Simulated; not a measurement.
# KSbF₆ seen along its three axes

KSbF₆ (space group P4₂/mcm, No. 132), a = 5.125 Å and c = 9.318 Å. The picture shows the structure after relaxing cell and atoms with LDA.

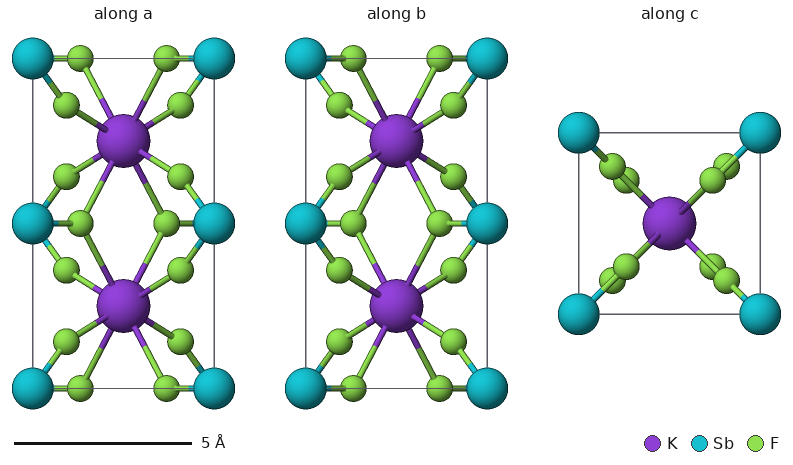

Down c the outline of the cell is a square, 5.12 Å on a side. The other two views show the cell's height c = 9.32 Å.

Atoms that lie behind one another merge in such a view: the 28 balls drawn show at 22 places down a, 22 places down b and 13 places down c.

The run says nothing on whether this crystal structure is the stable one.

Measured cost: 37 s on 1 thread of AMD EPYC 9R45 (Zen 5), shared host (cell relaxation, LDA, KSbF6, 16 atoms, k-mesh 5×5×3, cutoff 420 eV).
